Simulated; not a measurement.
# Mg_i in MgH₂ by PBEsol and r²SCAN

A Mg interstitial, placed in a void with 6 neighbours (Mg_i) in MgH₂ (Pbcn), in a supercell of 96 atoms, run with PBEsol and with r²SCAN, both on PBEsol geometries, the first with 2 × 2 × 2 k-points, the second with 1 × 1 × 1 k-points. Chemical potentials are those of the pure elements in each functional. For Mg this is the Mg-rich limit, where the defect costs the least; other conditions shift all charge states alike. Each panel has its own valence edge at zero. The table lists the levels that lie inside the gap in both.

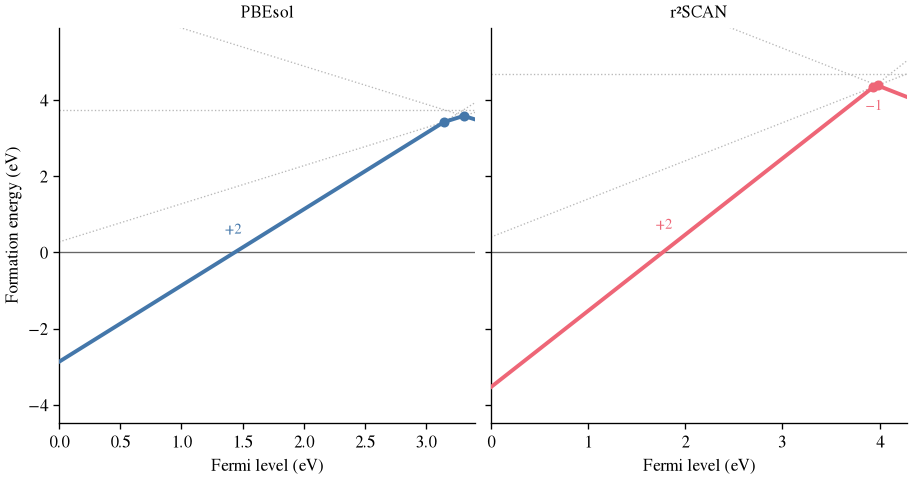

| level above the valence edge (eV) | PBEsol | r²SCAN |
| --- | --- | --- |
| ε(+2/+1) | 3.15 | 3.94 |
| ε(+1/−1) | 3.31 | 3.98 |
| gap | 3.40 | 4.28 |

The gap opens from 3.40 eV in PBEsol to 4.28 eV in r²SCAN. Through the gap the lowest state goes +2 → +1 → −1 in both. Of the levels inside both gaps, counted from each one's valence edge, ε(+2/+1) moves the most, up by 0.79 eV. The k-points differ too, so differences of a tenth of an eV needn't come from the functional. Charge states from +2 to −1 were run. Only this site was run; in some charge states another one may be lower. Levels within about 0.2 eV of a band edge can't be told from shallow ones in a cell of 96 atoms. Where a line runs below zero the crystal would take up the defect until the Fermi level has moved. Dotted lines continue the other charge states. The host's structure is taken as given; whether MgH₂ has it at room conditions isn't tested.

Values given without a source come from calculations.

Measured cost of this study's runs, whether or not they are used above, all on 4 threads of Arm Neoverse V2, shared host:

| run | level | formula | atoms | charge | k-mesh | cutoff | runs | wall time |
| --- | --- | --- | --- | --- | --- | --- | --- | --- |
| relaxation of atoms | PBEsol, spin-polarised | Mg33H64 | 97 | -1 to +1 | 1×1×1 | 420 eV | 3 | 2 to 6.4 min each |
| relaxation of atoms | PBEsol | Mg33H64 | 97 | 0 to +2 | 1×1×1 | 420 eV | 2 | 50 to 74 s each |
| relaxation of atoms | PBEsol | MgH2 | 24 | 0 | 2×1×2 | 420 eV | 1 | 1.9 s |
| SCF and bands | PBEsol | MgH2 | 12 | 0 | 6×5×6 | 420 eV | 2 | 11 to 12 s each |
| SCF and fields at the nuclei, from a saved state | PBEsol, spin-polarised | Mg33H64 | 97 | -1 to +1 | 2×2×2 | 420 eV | 3 | 2.8 to 3.1 min each |
| SCF, from a saved state | PBEsol | Mg33H64 | 97 | 0 to +2 | 2×2×2 | 420 eV | 5 | 59 to 75 s each |
| SCF | PBEsol | MgH2 | 24 | 0 | 4×2×4 | 420 eV | 1 | 1.6 s |
| place-levels (post-processing) | PBEsol | Mg33H64 | 97 | 0 | – | – | 1 | 0.61 s |
| SCF and fields at the nuclei | r2SCAN, spin-polarised | Mg33H64 | 97 | -1 to +1 | 1×1×1 | 500 eV | 3 | 1.7 to 2.1 min each |
| SCF | r2SCAN | Mg33H64 | 97 | 0 to +2 | 1×1×1 | 500 eV | 2 | 32 to 34 s each |
| SCF and bands | r2SCAN | MgH2 | 12 | 0 | 2×2×2 | 500 eV | 1 | 39 s |
| place-levels (post-processing) | r2SCAN | Mg33H64 | 97 | 0 | – | – | 1 | 0.34 s |

Each time is that of one step. Some steps read the files of earlier runs, which need not all be listed here.
